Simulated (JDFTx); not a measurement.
# BiO: band-structure run

The run: band-structure run of BiO (R3m, 2 atoms in the cell). Method and program: Kohn-Sham DFT of a periodic cell, PBE, spin-orbit coupling, PseudoDojo-FR-PBE-0.4-standard, no spin polarisation (JDFTx 1.7.0 (patched build)).

The structure derives from a Materials Project entry.

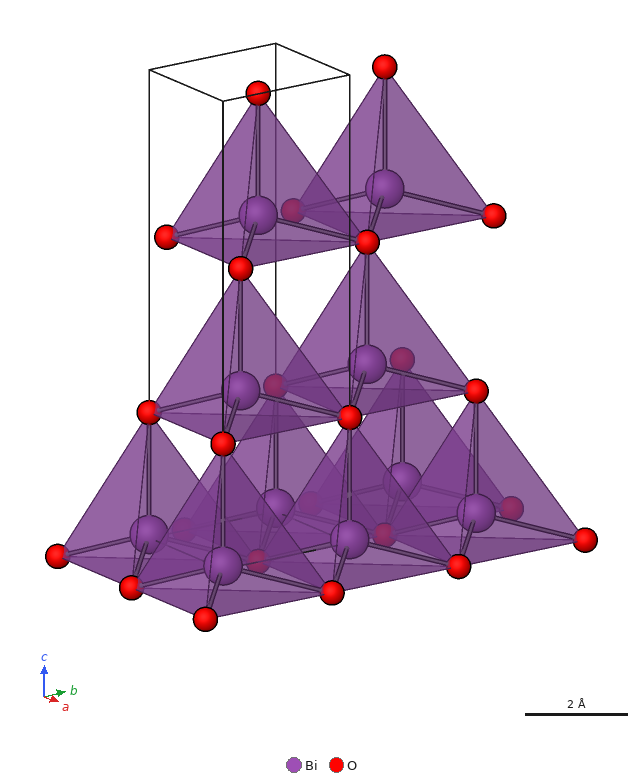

Figure 1. The input geometry (polyhedral view of the cell 3 times as large as that of the calculation, set on its symmetry axes, repeated 1 × 2 × 1, seen slightly off an axis; polyhedra are completed across the faces of the cell). An atom can appear more than once, as a periodic image.

## The input
```
include BiO.lattice
coords-type Lattice
include BiO.ionpos

ion-species pseudo/Bi.upf
ion-species pseudo/O.upf
elec-cutoff 42 336
elec-ex-corr gga-PBE
elec-smearing Fermi 0.0018374661
elec-n-bands 34
spintype spin-orbit
electronic-minimize nIterations 30 energyDiffThreshold 1e-06
davidson-band-ratio 1.3
forces-output-coords Cartesian
include path.kpoints
symmetries none
fix-electron-density run.$VAR

dump-name bands.$VAR
dump End Ecomponents EigStats BandEigs Kpoints Forces
```

## File BiO.lattice
```
lattice \
    3.7792605227    -3.7792605227     0.0000000000 \
    2.1819570802     2.1819570802    -4.3639141604 \
    5.9003460906     5.9003460906     5.9003460906
```

## File BiO.ionpos
```
ion Bi     0.0072720000     0.0072720000     0.0072720000 1
ion O      0.2677280000     0.2677280000     0.2677280000 1
```

## File path.kpoints
```
kpoint +0.0000000000 +0.0000000000 +0.0000000000 0.020000000000
kpoint +0.0833333333 +0.0000000000 +0.0000000000 0.020000000000
kpoint +0.1666666667 +0.0000000000 +0.0000000000 0.020000000000
kpoint +0.2500000000 +0.0000000000 +0.0000000000 0.020000000000
kpoint +0.3333333333 +0.0000000000 +0.0000000000 0.020000000000
kpoint +0.4166666667 +0.0000000000 +0.0000000000 0.020000000000
kpoint +0.5000000000 +0.0000000000 +0.0000000000 0.020000000000
kpoint +0.5000000000 +0.0515670907 -0.0515670907 0.020000000000
kpoint +0.5000000000 +0.1031341814 -0.1031341814 0.020000000000
kpoint +0.5000000000 +0.1547012721 -0.1547012721 0.020000000000
kpoint +0.5000000000 +0.2062683627 -0.2062683627 0.020000000000
kpoint +0.5000000000 +0.2578354534 -0.2578354534 0.020000000000
kpoint +0.7421645466 +0.5000000000 +0.2578354534 0.020000000000
kpoint +0.6937316373 +0.5000000000 +0.3062683627 0.020000000000
kpoint +0.6452987279 +0.5000000000 +0.3547012721 0.020000000000
kpoint +0.5968658186 +0.5000000000 +0.4031341814 0.020000000000
kpoint +0.5484329093 +0.5000000000 +0.4515670907 0.020000000000
kpoint +0.5000000000 +0.5000000000 +0.5000000000 0.020000000000
kpoint +0.4285714286 +0.4285714286 +0.4285714286 0.020000000000
kpoint +0.3571428571 +0.3571428571 +0.3571428571 0.020000000000
kpoint +0.2857142857 +0.2857142857 +0.2857142857 0.020000000000
kpoint +0.2142857143 +0.2142857143 +0.2142857143 0.020000000000
kpoint +0.1428571429 +0.1428571429 +0.1428571429 0.020000000000
kpoint +0.0714285714 +0.0714285714 +0.0714285714 0.020000000000
kpoint +0.0000000000 +0.0000000000 +0.0000000000 0.020000000000
kpoint +0.0473647158 +0.0000000000 -0.0473647158 0.020000000000
kpoint +0.0947294317 +0.0000000000 -0.0947294317 0.020000000000
kpoint +0.1420941475 +0.0000000000 -0.1420941475 0.020000000000
kpoint +0.1894588634 +0.0000000000 -0.1894588634 0.020000000000
kpoint +0.2368235792 +0.0000000000 -0.2368235792 0.020000000000
kpoint +0.2841882950 +0.0000000000 -0.2841882950 0.020000000000
kpoint +0.3315530109 +0.0000000000 -0.3315530109 0.020000000000
kpoint +0.3789177267 +0.0000000000 -0.3789177267 0.020000000000
kpoint +0.6210822733 +0.3789177267 +0.0000000000 0.020000000000
kpoint +0.5605411366 +0.4394588634 +0.0000000000 0.020000000000
kpoint +0.5000000000 +0.5000000000 +0.0000000000 0.020000000000
kpoint +0.5605411366 +0.5605411366 +0.1289177267 0.020000000000
kpoint +0.6210822733 +0.6210822733 +0.2578354534 0.020000000000
kpoint +0.5968658186 +0.5968658186 +0.3062683627 0.020000000000
kpoint +0.5726493640 +0.5726493640 +0.3547012721 0.020000000000
kpoint +0.5484329093 +0.5484329093 +0.4031341814 0.020000000000
kpoint +0.5242164547 +0.5242164547 +0.4515670907 0.020000000000
kpoint +0.5000000000 +0.5000000000 +0.5000000000 0.020000000000
kpoint +0.5000000000 +0.0000000000 +0.0000000000 0.020000000000
kpoint +0.5403607578 +0.0631529545 +0.0631529545 0.020000000000
kpoint +0.5807215155 +0.1263059089 +0.1263059089 0.020000000000
kpoint +0.6210822733 +0.1894588634 +0.1894588634 0.020000000000
kpoint +0.6614430310 +0.2526118178 +0.2526118178 0.020000000000
kpoint +0.7018037888 +0.3157647723 +0.3157647723 0.020000000000
kpoint +0.7421645466 +0.3789177267 +0.3789177267 0.020000000000
```

Command:
```bash
jdftx -c 1 -i bands.in -o bands.out
```

## What the program printed
```
*************** JDFTx 1.7.0 (patched build) ***************

Input parsed successfully to the following command list (including defaults):
[... the input with its defaults ...]

---------- Initializing the Grid ----------
R =
[      3.77926     -3.77926            0  ]
[      2.18196      2.18196     -4.36391  ]
[      5.90035      5.90035      5.90035  ]
unit cell volume = 291.932
G =
[   0.831272   0.479935   0.354961  ]
[  -0.831272   0.479935   0.354961  ]
[ -1.52659e-17   -0.95987   0.354961  ]
Minimum fftbox size, Smin = [  64  64  64  ]
Chosen fftbox size, S = [  64  64  64  ]

---------- Initializing tighter grid for wavefunction operations ----------
R =
[      3.77926     -3.77926            0  ]
[      2.18196      2.18196     -4.36391  ]
[      5.90035      5.90035      5.90035  ]
unit cell volume = 291.932
G =
[   0.831272   0.479935   0.354961  ]
[  -0.831272   0.479935   0.354961  ]
[ -1.52659e-17   -0.95987   0.354961  ]
Minimum fftbox size, Smin = [  44  44  44  ]
Chosen fftbox size, S = [  48  48  48  ]

---------- Exchange Correlation functional ----------
Initalized PBE GGA exchange.
Initalized PBE GGA correlation.

---------- Setting up pseudopotentials ----------
Width of ionic core gaussian charges (only for fluid interactions / plotting) set to 0

Reading pseudopotential file 'pseudo/Bi.upf':
  'Bi' pseudopotential, 'PBE' functional
  Generated using ONCVPSP code by D. R. Hamann
  15 valence electrons, 5 orbitals, 10 projectors, 1001 radial grid points, with lMax = 2
    5D    l: 2   occupation:  6.0   eigenvalue: -0.946010
    5D    l: 2   occupation:  4.0   eigenvalue: -1.056117
    6S    l: 0   occupation:  2.0   eigenvalue: -0.529042
    6P    l: 1   occupation:  2.0   eigenvalue: -0.149468
    6P    l: 1   occupation:  1.0   eigenvalue: -0.220056
  Core radius for overlap checks: 2.38 bohrs.

Reading pseudopotential file 'pseudo/O.upf':
  'O' pseudopotential, 'PBE' functional
  Generated using ONCVPSP code by D. R. Hamann
  6 valence electrons, 3 orbitals, 8 projectors, 936 radial grid points, with lMax = 2
    2S    l: 0   occupation:  2.0   eigenvalue: -0.880547
    2P    l: 1   occupation:  2.7   eigenvalue: -0.331401
    2P    l: 1   occupation:  1.3   eigenvalue: -0.332744
  Core radius for overlap checks: 1.39 bohrs.

Initialized 2 species with 2 total atoms.

Folded 50 k-points by 1x1x1 to 50 k-points.

---------- Setting up k-points, bands, fillings ----------
No reducable k-points.
Computing the number of bands and number of electrons
Calculating initial fillings.
nElectrons:  21.000000   nBands: 34   nStates: 50

----- Setting up reduced wavefunction bases (one per k-point) -----
average nbasis = 3789.860 , ideal nbasis = 3795.331

---------- Setting up ewald sum ----------
Optimum gaussian width for ewald sums = 2.385711 bohr.
Real space sum over 1331 unit cells with max indices [  5  5  5  ]
Reciprocal space sum over 2197 terms with max indices [  6  6  6  ]

---------- Allocating electronic variables ----------
Reading n from file 'run.n' ... done
Initializing wave functions:  linear combination of atomic orbitals
Note: number of bands (34) exceeds available atomic orbitals (26)

----------- Band structure minimization -------------
Minimization will be done independently for each quantum number.

---- Minimization of quantum number:     0  [ +0.0000000 +0.0000000 +0.0000000 ]  0.020000000 ----
BandDavidson: Iter:   0  Eband: +0.115014071812659
BandDavidson: Iter:   1  Eband: +0.089489785688427  dEband: -2.552429e-02
BandDavidson: Iter:   2  Eband: +0.082874054614535  dEband: -6.615731e-03
BandDavidson: Iter:   3  Eband: +0.081000612142687  dEband: -1.873442e-03
[... 666 lines of inner loops ...]
BandDavidson: Iter:   9  Eband: +0.078862276995995  dEband: -1.227840e-06
BandDavidson: Iter:  10  Eband: +0.078861825370993  dEband: -4.516250e-07
BandDavidson: Converged (dEband<1.000000e-06)
	FillingsUpdate:  mu: +0.368951978  nElectrons: 21.000000
WARNING: these k-points are no uniform mesh, so that mu and the fillings of partly filled bands are only those of these points: take mu from the calculation that made the density or potential.

Dumping 'bands.eigStats' ...
	eMin: -0.557196 at state 11 ( [ +0.500000 +0.257835 -0.257835 ] spin 0 )
	HOMO: +0.368749 at state 20 ( [ +0.285714 +0.285714 +0.285714 ] spin 0 )
	mu  : +0.368952
	LUMO: +0.369809 at state 4 ( [ +0.333333 +0.000000 +0.000000 ] spin 0 )
	eMax: +0.897145 at state 35 ( [ +0.500000 +0.500000 +0.000000 ] spin 0 )
	HOMO-LUMO gap: +0.001059
	Optical gap  : +0.002231 at state 5 ( [ +0.416667 +0.000000 +0.000000 ] spin 0 )
Done!
```

## Summary

```json
{"quantity": "outcome", "value": "converged"}
{"quantity": "space group (tolerance 0.01 Å)", "value": "R3m (160)"}
{"quantity": "electrons treated", "value": "21"}
{"quantity": "gap on the band path", "value": "0.00 eV"}
{"quantity": "hardware", "value": "1 thread of AMD EPYC (Zen 5), 32 GiB of memory available, shared host"}
{"quantity": "wall time", "value": "51 s"}
{"quantity": "peak memory", "value": "0.29 GiB"}
```

## Notes

The cell holds an odd number of electrons but the run has no spin polarisation, so a band is left half filled.
